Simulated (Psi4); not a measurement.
**H2O2 (SMILES OO) at UMP2/def2-TZVPPD (fitted SCF, IEF-PCM chlorobenzene)**

Aim: the vertical ionisation energy of H2O2 at UMP2/def2-TZVPPD (fitted SCF, IEF-PCM chlorobenzene), from 2 runs. 

The calculation is run with Psi4 1.11.

1 further run of the same task is left out (set aside as unsound or not needed).

**What is known from experiment.**

Hydrogen peroxide is a twisted chain in which a single O–O bond joins two hydroxyl groups turned out of a common plane. In the gas the O–O bond is 1.4518 ± 0.0006 Å long and the O–H bond 0.962 ± 0.001 Å, with an H–O–O angle of 100.0 ± 0.1° and a dihedral angle of 113.7 ± 0.2° [2]. These are equilibrium parameters, fitted to the rotational constants of HOOH, HOOD and DOOD after coupled-cluster corrections for vibration [2]. They can be compared directly with a computed minimum, though they are not wholly independent of theory.

The measured rotational constants describe the vibrating molecule. For the ground state of HOOH, A, B and C are 301730.35, 26168.41 and 25158.11 MHz, and for DOOD 165084.51, 23328.73 and 22018.50 MHz, all quoted from earlier work [2]. Vibrational averaging places them below the constants of the static equilibrium structure, so a calculation at the minimum should give larger ones.

The two hydroxyl groups can also tunnel through the trans barrier between mirror-image forms, which splits the ground state. In HOOD, studied by submillimetre and far-infrared spectroscopy in a flowing gas of mixed isotopologues at room temperature, the splitting is 173461.54 ± 0.02 MHz [2], or roughly 6 cm⁻¹. The fit includes interaction between the two sublevels and gives each its own constants: A, B and C are 212836.71, 24848.38 and 23397.99 MHz in the lower, and 212665.34, 24812.97 and 23447.92 MHz in the upper, with fit uncertainties below 0.1 MHz [2]. A static calculation has no such splitting; it appears only when the torsional motion is solved on the potential. It also depends strongly on isotope, and in HOOH is roughly twice as large.

The infrared bands belong to H₂O₂ in ices and are doubtful as frequencies of the free molecule. After electron-irradiated water ice had been warmed to 170 K and most of the water had sublimed, the residue showed the asymmetric bend at 1389 cm⁻¹, the symmetric bend at 1454 cm⁻¹ and their combination at 2848 cm⁻¹ [3]. In the crystalline water ice at 12 K the combination band lay at 2851 ± 2 cm⁻¹ and was about 45 cm⁻¹ wide [3]. Hydrogen bonding stiffens the bends, the asymmetric one most, and so puts them well above their gas-phase positions. H₂¹⁸O₂, formed at 10 K in an ice grown from acetylene, ¹⁸O₂ and hydrogen atoms, absorbed at 832 and 1384 cm⁻¹ in reflection–absorption spectra [1]; the lower band is probably the O–O stretch.

Sources

[1] "Formation of complex molecules in translucent clouds: Acetaldehyde, vinyl alcohol, ketene, and ethanol via nonenergetic processing of C2H2 ice" (2020, arXiv:2002.06971)
[2] "Accidental Interaction in the Torsional Spectrum of Singly Deuterated Hydrogen Peroxide HOOD" (2021, arXiv:2105.09186)
[3] "Formation of Hydrogen, Oxygen, and Hydrogen Peroxide in Electron Irradiated Crystalline Water Ice" (2005, arXiv:astro-ph/0511548)

The runs below aren't set against these values.

## (1) The molecule

H2O2: 4 atoms, total charge 0, spin state singlet. SMILES: `OO`. The coordinates come from a PBE0-D4/def2-TZVP relaxation.

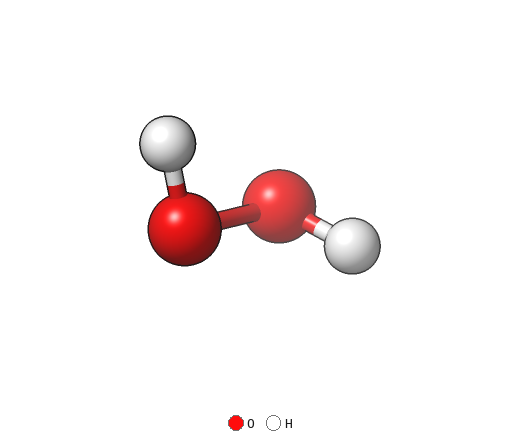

Viewed from a chosen angle; oxygen red, hydrogen white.

## (2) The energy at UMP2/def2-TZVPPD (fitted SCF, IEF-PCM chlorobenzene)

calc.inp reads:

```
memory 1.6 GB

molecule mol {
  O     -0.486800    -0.581100     0.030600
  O      0.048300     0.728400     0.206900
  H      0.186400    -1.117000     0.467400
  H      0.252100     0.969800    -0.704900
  symmetry c1
}

set reference uhf
set scf_type df
set freeze_core true
set mp2_type conv
set pcm true

pcm = {
  Units = Angstrom
  Medium {
    SolverType = IEFPCM
    Solvent = Chlorobenzene
  }
  Cavity {
    Type = GePol
    RadiiSet = UFF
    Scaling = False
    Area = 0.5
    Mode = Implicit
  }
}

energy('mp2/def2-TZVPPD')
print_variables()
```

The run is started by

```
$ psi4 -i calc.inp -o calc.out -n 1
```

calc.out:

```text
[...]
  Running in c1 symmetry.
[...]
  Nuclear repulsion =   37.283118773714371
[...]
  Multiplicity = 1
[...]
  Nalpha       = 9
  Nbeta        = 9
[...]
    Number of basis functions: 114
[...]
   @DF-UHF iter   1:  -150.80898206750382   -7.59579e-01   2.88217e-03 ADIIS/DIIS
[...]
   @DF-UHF iter  11:  -150.85463035261154   -6.22435e-12   6.16011e-09 DIIS
[...]
   @S^2 Observed:               -4.085620731E-14
[...]
    Orbital Energies [Eh]
    ---------------------
    Alpha Occupied:
       1A    -20.630318     2A    -20.630013     3A     -1.487987
       4A     -1.211136     5A     -0.722352     6A     -0.717048
       7A     -0.620023     8A     -0.519401     9A     -0.486034
    Alpha Virtual:
      10A      0.079862    11A      0.083579    12A      0.103175
      13A      0.116919    14A      0.155492    15A      0.158224
      16A      0.159384    17A      0.219925    18A      0.246899
      19A      0.259216    20A      0.328186    21A      0.332082
      22A      0.337737    23A      0.356272    24A      0.360133
      25A      0.366186    26A      0.401647    27A      0.504671
[...]
  @DF-UHF Final Energy:  -150.85463035261154
   => Energetics <=
    Nuclear Repulsion Energy =             37.2831187737143708
    One-Electron Energy =                -282.2883726318113418
    Two-Electron Energy =                  94.1591770010877553
    PCM Polarization Energy =              -0.0085534956022855
    Total Energy =                       -150.8546303526115082
  UHF NO Occupations:
  HONO-2 :    7  A 2.0000000
[...]
 Multipole Moments:
 ------------------------------------------------------------------------------------
     Multipole            Electronic (a.u.)      Nuclear  (a.u.)        Total (a.u.)
 ------------------------------------------------------------------------------------
 L = 1.  Multiply by 2.5417464519 to convert [e a0] to [Debye]
 Dipole X            :         -0.0726787            0.7731780            0.7004993
 Dipole Y            :          0.0244264           -0.2596362           -0.2352098
 Dipole Z            :          0.0393788           -0.4187680           -0.3793892
 Magnitude           :                                                    0.8306377
[...]
	SCS-MP2 Total Energy (a.u.)        :  -151.34248604284983
	SOS-MP2 Total Energy (a.u.)        :  -151.30137749072065
	SCSN-MP2 Total Energy (a.u.)       :  -151.07168350785366
[...]
	SOS-PI-MP2 Total Energy (a.u.)     :  -151.37583534707218
[...]
	MP2 Total Energy (a.u.)            :  -151.35024529075670
[...]
```

Run time: 11 s. Hardware: 1 thread of AMD EPYC 7B13 (Zen 3), shared host; peak memory 0.86 GiB.

## (3) The doublet cation

input.in reads:

```
memory 1600 MB

molecule {
  1 2
  O     -0.91991868    -1.09811985     0.05782562
  O      0.09127377     1.37647651     0.39098434
  H      0.35224495    -2.11082408     0.88325799
  H      0.47639996     1.83265640    -1.33206795
  units bohr
  symmetry c1
}

set reference uhf
set scf_type df
set freeze_core true
set mp2_type conv
set pcm true

pcm = {
  Units = Angstrom
  Medium {
    SolverType = IEFPCM
    Solvent = Chlorobenzene
  }
  Cavity {
    Type = GePol
    RadiiSet = UFF
    Scaling = False
    Area = 0.5
    Mode = Implicit
  }
}

energy('mp2/def2-TZVPPD')
print_variables()
```

The run is started by

```
$ psi4 -i input.in -o input.out -n 1
```

input.out:

```text
[...]
  Running in c1 symmetry.
[...]
  Nuclear repulsion =   37.283118750301384
[...]
  Multiplicity = 2
[...]
  Nalpha       = 9
  Nbeta        = 8
[...]
    Number of basis functions: 114
[...]
   @DF-UHF iter   1:  -150.47607125839087   -4.26668e-01   3.09669e-03 ADIIS/DIIS
[...]
   @DF-UHF iter  23:  -150.54142062467838    8.04050e-11   4.44846e-09 DIIS
[...]
   @S^2 Observed:                7.744848023E-01
[...]
    Orbital Energies [Eh]
    ---------------------
    Alpha Occupied:
       1A    -20.894089     2A    -20.893763     3A     -1.729012
       4A     -1.452853     5A     -0.961378     6A     -0.929119
       7A     -0.856455     8A     -0.771293     9A     -0.745199
    Alpha Virtual:
      10A      0.021942    11A      0.036644    12A      0.067080
      13A      0.080080    14A      0.098054    15A      0.119144
      16A      0.124978    17A      0.126208    18A      0.170401
      19A      0.212446    20A      0.258767    21A      0.275237
      22A      0.289455    23A      0.302375    24A      0.310448
      25A      0.313185    26A      0.327290    27A      0.435960
[...]
  @DF-UHF Final Energy:  -150.54142062467838
   => Energetics <=
    Nuclear Repulsion Energy =             37.2831187503013837
    One-Electron Energy =                -274.9226651243633341
    Two-Electron Energy =                  87.2040324851881508
    PCM Polarization Energy =              -0.1059067358045781
    Total Energy =                       -150.5414206246783806
  UHF NO Occupations:
  HONO-2 :    7  A 1.9989390
[...]
 Multipole Moments:
 ------------------------------------------------------------------------------------
     Multipole            Electronic (a.u.)      Nuclear  (a.u.)        Total (a.u.)
 ------------------------------------------------------------------------------------
 L = 1.  Multiply by 2.5417464519 to convert [e a0] to [Debye]
 Dipole X            :         -0.0540368            0.7731780            0.7191411
 Dipole Y            :          0.0181915           -0.2596362           -0.2414447
 Dipole Z            :          0.0292862           -0.4187680           -0.3894818
 Magnitude           :                                                    0.8527342
[...]
	SCS-MP2 Total Energy (a.u.)        :  -151.01596643238582
	SOS-MP2 Total Energy (a.u.)        :  -150.97401782126065
	SCSN-MP2 Total Energy (a.u.)       :  -150.76290929141931
[...]
	SOS-PI-MP2 Total Energy (a.u.)     :  -151.04611735402435
[...]
	MP2 Total Energy (a.u.)            :  -151.02776412187245
[...]
```

It took 12 s on 1 thread of AMD EPYC 7B13 (Zen 3), shared host; peak memory 0.86 GiB.

## (4) Outcome

At UMP2/def2-TZVPPD (fitted SCF, IEF-PCM chlorobenzene), 2 core orbitals frozen:

| quantity | value |
| --- | --- |
| singlet H2O2: total energy | -151.35025 Eh |
| singlet H2O2: HOMO energy (Hartree–Fock orbitals) | -13.23 eV |
| singlet H2O2: LUMO energy (Hartree–Fock orbitals) | 2.17 eV |
| singlet H2O2: HOMO–LUMO gap (Hartree–Fock orbitals) | 15.40 eV |
| singlet H2O2: correlation energy (2 core orbitals frozen) | -495.6 mEh |
| singlet H2O2: solvent term in the energy | -22.5 kJ/mol |
| doublet cation: total energy | -151.02776 Eh |
| doublet cation: HOMO energy (Hartree–Fock orbitals) (highest over α and β) | -16.53 eV |
| doublet cation: LUMO energy (Hartree–Fock orbitals) (lowest over α and β) | -4.11 eV |
| doublet cation: correlation energy (2 core orbitals frozen) | -486.3 mEh |
| doublet cation: solvent term in the energy | -278.1 kJ/mol |
| doublet cation: ⟨S²⟩ of the reference determinant | 0.774 |
| vertical ionisation energy (to the doublet cation) | 8.775 eV |

In words: The vertical ionisation energy comes to 8.78 eV (847 kJ/mol). The continuum is in equilibrium with both charges, so this lies below a true vertical value in solution, where the slow polarisation stays frozen.
